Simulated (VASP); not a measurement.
# BaFe2S3 with r2SCAN + rVV10: from relaxation to properties, part 6 of 7

Aim: relax BaFe2S3 with r2SCAN + rVV10, compute its properties on that cell and hold them against experiment. The start is a cell from a database of measured crystal structures.

VASP 6.6.1; r2SCAN with rVV10, spin-polarised from a ferromagnetic start; plane waves and PAW (Ba_sv, Fe, S).

Still holding for the runs below: The magnetic state follows from one typed start and may not be the lowest. Experiment finds antiferromagnetic order in this phase (below 119 K, arxiv:1507.05864), so this ferromagnetic run describes another state. The k-mesh is coarse for a metal.

So far. Step 5 (Band structure (r2SCAN + rVV10)): There is no gap at this level. Step 5 (Band structure (r2SCAN + rVV10)): Spin up: of the bands kept, 1 crosses the Fermi level on this path. Spin down: of the bands kept, 1 crosses the Fermi level on this path. The relaxed cell has a, b, c = 8.782, 11.314, 5.312 Å (conventional setting).

## Step 6: Density of states (r2SCAN + rVV10)

A density of states needs more k-points than a total energy; ISMEAR = -5 takes tetrahedra, and LORBIT projects the states on the PAW spheres. The mesh is finer than in the run before.

File INCAR:

```
SYSTEM = BaFe2S3
PREC = Accurate
ENCUT = 400
EDIFF = 1E-06
NELM = 100
ISMEAR = -5
SIGMA = 0.05
LREAL = .FALSE.
ALGO = Normal
METAGGA = R2SCAN
LUSE_VDW = .TRUE.
IVDW_NL = 2
BPARAM = 11.95
CPARAM = 0.0093
LASPH = .TRUE.
NBANDS = 87
ISPIN = 2
MAGMOM = 0.026 0.026 3.253 3.253 3.253 3.253 0.178 0.178 0.178 0.178 0.156 0.156
LMAXMIX = 4
LORBIT = 11
LWAVE = .FALSE.
LCHARG = .FALSE.
KPAR = 8
NEDOS = 2001
```

File POSCAR:

```
BaFe2S3
1.0
    4.3911239071     -5.6567601445      0.0000000000
    4.3911239071      5.6567601445      0.0000000000
    0.0000000000      0.0000000000      5.3118836455
Ba Fe S
2 4 6
Direct
    0.3151726136      0.6848273864      0.2500000000
    0.6848273864      0.3151726136      0.7500000000
    0.8581544989      0.8581544989      0.0000000000
    0.1418455011      0.1418455011      0.5000000000
    0.1418455011      0.1418455011      0.0000000000
    0.8581544989      0.8581544989      0.5000000000
    0.8270045906      0.5925842256      0.2500000000
    0.1729954094      0.4074157744      0.7500000000
    0.5925842256      0.8270045906      0.7500000000
    0.4074157744      0.1729954094      0.2500000000
    0.8687308052      0.1312691948      0.2500000000
    0.1312691948      0.8687308052      0.7500000000
```

File KPOINTS:

```
Automatic mesh
0
Gamma
4 4 6
0 0 0
```

Potentials, in the order of the species: Ba_sv, Fe and S (PBE family, release 64).

The run is started by

```console
mpirun -np 8 vasp_std
```

What it wrote:

```text
[banner, memory and clock lines left out]
running    8 mpi-ranks, on    1 nodes
 distrk:  each k-point on    1 cores,    8 groups
 distr:  one band on    1 cores,    1 groups

 POSCAR found type information on POSCAR BaFeS
 POSCAR found :  3 types and      12 ions
|                                                                             |
|           W    W    AA    RRRRR   N    N  II  N    N   GGGG   !!!           |
|           W    W   A  A   R    R  NN   N  II  NN   N  G    G  !!!           |
|           W    W  A    A  R    R  N N  N  II  N N  N  G       !!!           |
|           W WW W  AAAAAA  RRRRR   N  N N  II  N  N N  G  GGG   !            |
|           WW  WW  A    A  R   R   N   NN  II  N   NN  G    G                |
|           W    W  A    A  R    R  N    N  II  N    N   GGGG   !!!           |
|                                                                             |
|     For optimal performance we recommend to set                             |
|       NCORE = 2 up to number-of-cores-per-socket                            |
|     NCORE specifies how many cores store one orbital (NPAR=cpu/NCORE).      |
|     This setting can greatly improve the performance of VASP for DFT.       |
|     The default, NCORE=1 might be grossly inefficient on modern             |
|     multi-core architectures or massively parallel machines. Do your        |
|     Unfortunately you need to use the default for GW and RPA                |
|     calculations (for HF NCORE is supported but not extensively tested      |
|     yet).                                                                   |
|                                                                             |

 [... a notice as in an earlier step ...]

 [... a notice as in an earlier step ...]

 LDA part: xc-table for (None), standard interpolation
 POSCAR, INCAR and KPOINTS ok, starting setup
 FFT: planning ... GRIDC
 FFT: planning ... GRID_SOFT
 FFT: planning ... GRID
 WAVECAR not read
 entering main loop
       N       E                     dE             d eps       ncg     rms          rms(c)
Total rVV10 correction in eV:      1.9621156    99.4996742
Total rVV10 correction in eV:      1.9621156    99.4996742
Total rVV10 correction in eV:      1.9621156    99.4996742
Total rVV10 correction in eV:      1.9621156    99.4996742
Total rVV10 correction in eV:      1.9621156    99.4996742
Total rVV10 correction in eV:      1.9621156    99.4996742
Total rVV10 correction in eV:      1.9621156    99.4996742
Total rVV10 correction in eV:      1.9621156    99.4996742
DAV:   1     0.584700666049E+03    0.58470E+03   -0.28916E+04  9744   0.807E+02
DAV:   2    -0.103967540405E+03   -0.68867E+03   -0.62137E+03 10127   0.233E+02
DAV:   3    -0.189935326605E+03   -0.85968E+02   -0.81179E+02 12452   0.951E+01
DAV:   4    -0.194483370287E+03   -0.45480E+01   -0.44768E+01 14312   0.222E+01
DAV:   5    -0.194710198854E+03   -0.22683E+00   -0.22668E+00 14593   0.400E+00    0.332E+01
Total rVV10 correction in eV:      1.9411147    99.4996721
Total rVV10 correction in eV:      1.9411147    99.4996721
Total rVV10 correction in eV:      1.9411147    99.4996721
Total rVV10 correction in eV:      1.9411147    99.4996721
Total rVV10 correction in eV:      1.9411147    99.4996721
Total rVV10 correction in eV:      1.9411147    99.4996721
Total rVV10 correction in eV:      1.9411147    99.4996721
Total rVV10 correction in eV:      1.9411147    99.4996721
DAV:   6    -0.191625302186E+03    0.30849E+01   -0.94194E+01 13328   0.881E+01    0.723E+01
Total rVV10 correction in eV:      1.9697577    99.4996720
Total rVV10 correction in eV:      1.9697577    99.4996720
Total rVV10 correction in eV:      1.9697577    99.4996720
Total rVV10 correction in eV:      1.9697577    99.4996720
Total rVV10 correction in eV:      1.9697577    99.4996720
Total rVV10 correction in eV:      1.9697577    99.4996720
Total rVV10 correction in eV:      1.9697577    99.4996720
Total rVV10 correction in eV:      1.9697577    99.4996720
DAV:   7    -0.168224655245E+03    0.23401E+02   -0.49978E+01 12466   0.732E+01    0.192E+01
Total rVV10 correction in eV:      2.0095205    99.4996719
Total rVV10 correction in eV:      2.0095205    99.4996719
Total rVV10 correction in eV:      2.0095205    99.4996719
Total rVV10 correction in eV:      2.0095205    99.4996719
Total rVV10 correction in eV:      2.0095205    99.4996719
Total rVV10 correction in eV:      2.0095205    99.4996719
Total rVV10 correction in eV:      2.0095205    99.4996719
Total rVV10 correction in eV:      2.0095205    99.4996719
DAV:   8    -0.170076895858E+03   -0.18522E+01   -0.60719E+00 13545   0.102E+01    0.102E+01
Total rVV10 correction in eV:      2.0568379    99.4996719
Total rVV10 correction in eV:      2.0568379    99.4996719
Total rVV10 correction in eV:      2.0568379    99.4996719
Total rVV10 correction in eV:      2.0568379    99.4996719
Total rVV10 correction in eV:      2.0568379    99.4996719
Total rVV10 correction in eV:      2.0568379    99.4996719
Total rVV10 correction in eV:      2.0568379    99.4996719
Total rVV10 correction in eV:      2.0568379    99.4996719
DAV:   9    -0.169987089747E+03    0.89806E-01   -0.12034E+00 13736   0.629E+00    0.467E+00
Total rVV10 correction in eV:      2.0692751    99.4996720
Total rVV10 correction in eV:      2.0692751    99.4996720
Total rVV10 correction in eV:      2.0692751    99.4996720
Total rVV10 correction in eV:      2.0692751    99.4996720
Total rVV10 correction in eV:      2.0692751    99.4996720
Total rVV10 correction in eV:      2.0692751    99.4996720
Total rVV10 correction in eV:      2.0692751    99.4996720
Total rVV10 correction in eV:      2.0692751    99.4996720
DAV:  10    -0.170171918163E+03   -0.18483E+00   -0.42804E-01 14624   0.426E+00    0.440E+00
Total rVV10 correction in eV:      2.0665024    99.4996720
Total rVV10 correction in eV:      2.0665024    99.4996720
Total rVV10 correction in eV:      2.0665024    99.4996720
Total rVV10 correction in eV:      2.0665024    99.4996720
Total rVV10 correction in eV:      2.0665024    99.4996720
Total rVV10 correction in eV:      2.0665024    99.4996720
Total rVV10 correction in eV:      2.0665024    99.4996720
Total rVV10 correction in eV:      2.0665024    99.4996720
DAV:  11    -0.170161169708E+03    0.10748E-01   -0.73717E-02 13323   0.168E+00    0.273E+00
Total rVV10 correction in eV:      2.0649107    99.4996719
Total rVV10 correction in eV:      2.0649107    99.4996719
Total rVV10 correction in eV:      2.0649107    99.4996719
Total rVV10 correction in eV:      2.0649107    99.4996719
Total rVV10 correction in eV:      2.0649107    99.4996719
Total rVV10 correction in eV:      2.0649107    99.4996719
Total rVV10 correction in eV:      2.0649107    99.4996719
Total rVV10 correction in eV:      2.0649107    99.4996719
DAV:  12    -0.170166905550E+03   -0.57358E-02   -0.51531E-02 13818   0.150E+00    0.136E+00
Total rVV10 correction in eV:      2.0638028    99.4996719
Total rVV10 correction in eV:      2.0638028    99.4996719
Total rVV10 correction in eV:      2.0638028    99.4996719
Total rVV10 correction in eV:      2.0638028    99.4996719
Total rVV10 correction in eV:      2.0638028    99.4996719
Total rVV10 correction in eV:      2.0638028    99.4996719
Total rVV10 correction in eV:      2.0638028    99.4996719
Total rVV10 correction in eV:      2.0638028    99.4996719
DAV:  13    -0.170161331613E+03    0.55739E-02   -0.21428E-02 14857   0.108E+00    0.524E-01
Total rVV10 correction in eV:      2.0637361    99.4996719
Total rVV10 correction in eV:      2.0637361    99.4996719
Total rVV10 correction in eV:      2.0637361    99.4996719
Total rVV10 correction in eV:      2.0637361    99.4996719
Total rVV10 correction in eV:      2.0637361    99.4996719
Total rVV10 correction in eV:      2.0637361    99.4996719
Total rVV10 correction in eV:      2.0637361    99.4996719
Total rVV10 correction in eV:      2.0637361    99.4996719
DAV:  14    -0.170161873692E+03   -0.54208E-03   -0.51319E-03 14488   0.368E-01    0.332E-01
Total rVV10 correction in eV:      2.0641480    99.4996719
Total rVV10 correction in eV:      2.0641480    99.4996719
Total rVV10 correction in eV:      2.0641480    99.4996719
Total rVV10 correction in eV:      2.0641480    99.4996719
Total rVV10 correction in eV:      2.0641480    99.4996719
Total rVV10 correction in eV:      2.0641480    99.4996719
Total rVV10 correction in eV:      2.0641480    99.4996719
Total rVV10 correction in eV:      2.0641480    99.4996719
DAV:  15    -0.170161771896E+03    0.10180E-03   -0.59526E-04 14514   0.253E-01    0.153E-01
Total rVV10 correction in eV:      2.0653739    99.4996719
Total rVV10 correction in eV:      2.0653739    99.4996719
Total rVV10 correction in eV:      2.0653739    99.4996719
Total rVV10 correction in eV:      2.0653739    99.4996719
Total rVV10 correction in eV:      2.0653739    99.4996719
Total rVV10 correction in eV:      2.0653739    99.4996719
Total rVV10 correction in eV:      2.0653739    99.4996719
Total rVV10 correction in eV:      2.0653739    99.4996719
DAV:  16    -0.170161869074E+03   -0.97178E-04   -0.51832E-04 14344   0.181E-01    0.589E-02
Total rVV10 correction in eV:      2.0655521    99.4996719
Total rVV10 correction in eV:      2.0655521    99.4996719
Total rVV10 correction in eV:      2.0655521    99.4996719
Total rVV10 correction in eV:      2.0655521    99.4996719
Total rVV10 correction in eV:      2.0655521    99.4996719
Total rVV10 correction in eV:      2.0655521    99.4996719
Total rVV10 correction in eV:      2.0655521    99.4996719
Total rVV10 correction in eV:      2.0655521    99.4996719
DAV:  17    -0.170161897387E+03   -0.28313E-04   -0.21717E-04 13198   0.693E-02    0.432E-02
Total rVV10 correction in eV:      2.0658069    99.4996719
Total rVV10 correction in eV:      2.0658069    99.4996719
Total rVV10 correction in eV:      2.0658069    99.4996719
Total rVV10 correction in eV:      2.0658069    99.4996719
Total rVV10 correction in eV:      2.0658069    99.4996719
Total rVV10 correction in eV:      2.0658069    99.4996719
Total rVV10 correction in eV:      2.0658069    99.4996719
Total rVV10 correction in eV:      2.0658069    99.4996719
DAV:  18    -0.170161910027E+03   -0.12640E-04   -0.21927E-05 13832   0.199E-02    0.333E-02
Total rVV10 correction in eV:      2.0658539    99.4996719
Total rVV10 correction in eV:      2.0658539    99.4996719
Total rVV10 correction in eV:      2.0658539    99.4996719
Total rVV10 correction in eV:      2.0658539    99.4996719
Total rVV10 correction in eV:      2.0658539    99.4996719
Total rVV10 correction in eV:      2.0658539    99.4996719
Total rVV10 correction in eV:      2.0658539    99.4996719
Total rVV10 correction in eV:      2.0658539    99.4996719
DAV:  19    -0.170161908640E+03    0.13875E-05   -0.65044E-06 12180   0.176E-02    0.176E-02
Total rVV10 correction in eV:      2.0658749    99.4996719
Total rVV10 correction in eV:      2.0658749    99.4996719
Total rVV10 correction in eV:      2.0658749    99.4996719
Total rVV10 correction in eV:      2.0658749    99.4996719
Total rVV10 correction in eV:      2.0658749    99.4996719
Total rVV10 correction in eV:      2.0658749    99.4996719
Total rVV10 correction in eV:      2.0658749    99.4996719
Total rVV10 correction in eV:      2.0658749    99.4996719
DAV:  20    -0.170161909209E+03   -0.56919E-06   -0.24659E-06  8280   0.601E-03
Total rVV10 correction in eV:      2.0659285    99.4996719
Total rVV10 correction in eV:      2.0659285    99.4996719
Total rVV10 correction in eV:      2.0659285    99.4996719
Total rVV10 correction in eV:      2.0659285    99.4996719
Total rVV10 correction in eV:      2.0659285    99.4996719
Total rVV10 correction in eV:      2.0659285    99.4996719
Total rVV10 correction in eV:      2.0659285    99.4996719
Total rVV10 correction in eV:      2.0659285    99.4996719
Total rVV10 correction in eV:      2.0658844    99.4996719
Total rVV10 correction in eV:      2.0658844    99.4996719
Total rVV10 correction in eV:      2.0658844    99.4996719
Total rVV10 correction in eV:      2.0658844    99.4996719
Total rVV10 correction in eV:      2.0658844    99.4996719
Total rVV10 correction in eV:      2.0658844    99.4996719
Total rVV10 correction in eV:      2.0658844    99.4996719
Total rVV10 correction in eV:      2.0658844    99.4996719
   1 F= -.17016191E+03 E0= -.17016191E+03  d E =0.000000E+00  mag=    15.0748
|                                                                             |
|           W    W    AA    RRRRR   N    N  II  N    N   GGGG   !!!           |
|           W    W   A  A   R    R  NN   N  II  NN   N  G    G  !!!           |
|           W    W  A    A  R    R  N N  N  II  N N  N  G       !!!           |
|           W WW W  AAAAAA  RRRRR   N  N N  II  N  N N  G  GGG   !            |
|           WW  WW  A    A  R   R   N   NN  II  N   NN  G    G                |
|           W    W  A    A  R    R  N    N  II  N    N   GGGG   !!!           |
|                                                                             |
|     Tetrahedron method does not include variations of the Fermi             |
|     occupations, so forces and stress will be inaccurate. We suggest        |
|     using a different smearing scheme ISMEAR = 1 or 2 for metals in         |
|     relaxations.                                                            |
|                                                                             |
```

Run time: 5.6 min. Hardware: 8 MPI ranks of Intel Xeon 6975P-C (Granite Rapids), shared host; peak memory 8.5 GiB; 45 min of CPU time.

OUTCAR, selected parts (step 6):

```text
   k-points           NKPTS =     28   k-points in BZ     NKDIM =     28   number of bands    NBANDS=     87

   NELECT =      88.0000    total number of electrons

 E-fermi :   3.7441

 spin component 1
 k-point     1 :       0.0000    0.0000    0.0000
  band No.  band energies     occupation
    ...
     47       2.5253      1.00000
     48       2.8006      1.00000
     49       3.0911      1.00000
     50       3.5837      1.00000
     51       3.7064      1.00000
     52       4.2471      0.00000
     53       6.4870      0.00000
     54       6.8766      0.00000
     55       6.9384      0.00000
     56       7.2731      0.00000
    ...

 k-point     2 :       0.2500   -0.0000    0.0000
  band No.  band energies     occupation
    ...
     47       2.4453      1.00000
     48       2.7135      1.00000
     49       3.1318      1.00000
     50       3.3671      1.00000
     51       3.4783      1.00000
     52       4.0825     -0.02139
     53       6.7720      0.00000
     54       7.2728      0.00000
     55       7.3254      0.00000
     56       7.3771      0.00000
    ...

  Total        0.0123794      0.1268971      0.0921906      0.0000000      0.0000000      0.0000000
  in kB        0.0751605      0.7704428      0.5597258      0.0000000      0.0000000      0.0000000
  external PRESSURE =       0.4684431 kB  Pullay stress =       0.0000000 kB

 POSITION                                       TOTAL-FORCE (eV/Angst)
 -----------------------------------------------------------------------------------
      4.39112      2.09105      1.32797        -0.000000     -0.007670     -0.000000
      4.39112     -2.09105      3.98391        -0.000000      0.007670      0.000000
      7.53653      0.00000      0.00000        -0.022638      0.000000     -0.000000
      1.24572      0.00000      2.65594         0.022638      0.000000     -0.000000
      1.24572      0.00000      0.00000         0.022638      0.000000     -0.000000
      7.53653      0.00000      2.65594        -0.022638      0.000000     -0.000000
      6.23359     -1.32606      1.32797         0.004841      0.012969     -0.000000
      2.54866      1.32606      3.98391        -0.004841     -0.012969      0.000000
      6.23359      1.32606      3.98391         0.004841     -0.012969      0.000000
      2.54866     -1.32606      1.32797        -0.004841      0.012969     -0.000000
      4.39112     -4.17164      1.32797        -0.000000     -0.007297     -0.000000
      4.39112      4.17164      3.98391        -0.000000      0.007297     -0.000000
 -----------------------------------------------------------------------------------
    total drift:                                0.000000     -0.000000     -0.000000

  FREE ENERGIE OF THE ION-ELECTRON SYSTEM (eV)
  ---------------------------------------------------
  free  energy   TOTEN  =      -170.1619092088 eV

  energy  without entropy=     -170.1619092088  energy(sigma->0) =     -170.16190921

 magnetization (x)
# of ion       s       p       d       tot
------------------------------------------
    1        0.003   0.003   0.020   0.026
    2        0.003   0.003   0.020   0.026
    3        0.021   0.033   3.201   3.255
    4        0.021   0.033   3.201   3.255
    5        0.021   0.033   3.201   3.255
    6        0.021   0.033   3.201   3.255
    7        0.012   0.168   0.000   0.180
    8        0.012   0.168   0.000   0.180
    9        0.012   0.168   0.000   0.180
   10        0.012   0.168   0.000   0.180
   11        0.015   0.145   0.000   0.160
   12        0.015   0.145   0.000   0.160
--------------------------------------------------
tot          0.165   1.100  12.844  14.109

[... 7 parts as in an earlier step ...]

[... 14 further parts left out ...]
```

With tetrahedra the forces and stress of a metal are not exact derivatives of the energy.

Numbers from this step:

| Item | Value |
| --- | --- |
| SCF cycles | 20 |
| irreducible k-points | 28 |
| free energy (TOTEN) | -170.1619 eV |
| Fermi energy | 3.744 eV |
| pressure | 0.04684 GPa |
| moment of the cell, from the last line of the log | 15.07 μB |
| DOS at the Fermi level | 5.950 states/eV/cell |

The density of states has structure finer than the step of the table below, so its rows give means over 1 eV, whole bins alone (the curve runs from -12.0 to 3.96 eV). Peaks (eV: height): total down -2.9: 15.9, 1.6: 13.0, 1.9: 12.3, 2.1: 17.0; total up -5.8: 12.3, -4.5: 12.0, -4.3: 19.4, -3.0: 17.7; Fe d up -4.5: 6.55, -4.3: 11.7, -4.0: 7.79, -3.0: 10.2; Fe d down 1.0: 8.93, 1.6: 9.97, 1.9: 8.84, 2.1: 12.6; S p up -5.8: 2.92, -4.3: 3.16, -3.0: 2.62, -0.3: 3.58.

States under -12.0 eV and over 4.0 eV are left out. The density of states by energy, zero at the Fermi level; means over each step; 7 of 14 lines; values in states/eV/cell:

```
energy (eV)  total down  total up  Fe d up  Fe d down  S p up  S p down  Fe p up
         -7           0    2.3e-5        0          0  4.6e-6         0        0
         -6       0.187      4.52     1.53     0.0118    1.03    0.0539   0.0962
         -5        3.53      4.90     2.40      0.276   0.957      1.10    0.115
         -4        3.35      10.0     6.08      0.447    1.52      1.21    0.238
         -3        7.88      6.58     4.19       1.25   0.817      2.97    0.191
         -2        3.26      3.35     1.20      0.706   0.917      1.16   0.0975
         -1        2.06      6.15     2.43       1.52    1.77    0.0972    0.170
          0        2.88      2.48    0.817       2.09   0.914     0.187   0.0771
          1        4.46    3.1e-4   9.5e-5       3.34  1.2e-4     0.221   7.9e-6
          2        9.26         0        0       6.77       0     0.712        0
          3        1.16     0.950   0.0498      0.741  0.0447     0.167   0.0233
```

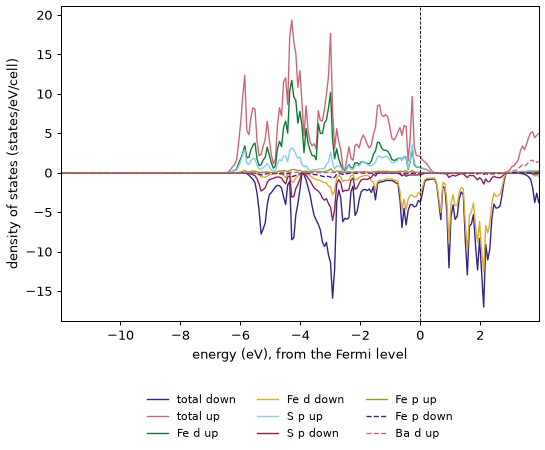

Density of states, plotted against energy. Down spins are drawn negative.

The finer mesh and the other smearing move the Fermi level by +0.00 eV from the 3×3×4 run, a small shift, which tests the Fermi level alone. Of the states within 0.3 eV of the Fermi level, the largest shares in the PAW spheres are Fe d 53 % and S p 22 %. The rest lies in smaller channels or between the spheres.

[end of part 6 of 7]

[Lines on the potential files, build, host, timing and source positions are cut from VASP's logs without a mark.]

[Logs are printed without paths, hosts, clocks, repeated set-up lines and the standing remarks that a program may print on its own settings, such as how far it seeks lower states.]

[Hosts, paths, dates, database ids (printed as entryN), source tags and the programs' standing remarks are cut or masked in the printed files.]

[A measured line is paired with the nearest computed mode of its activity, which favours agreement.]

[In band tables of VASP the shares of atoms and orbitals are scaled to a sum of 1 inside the atoms' spheres.]
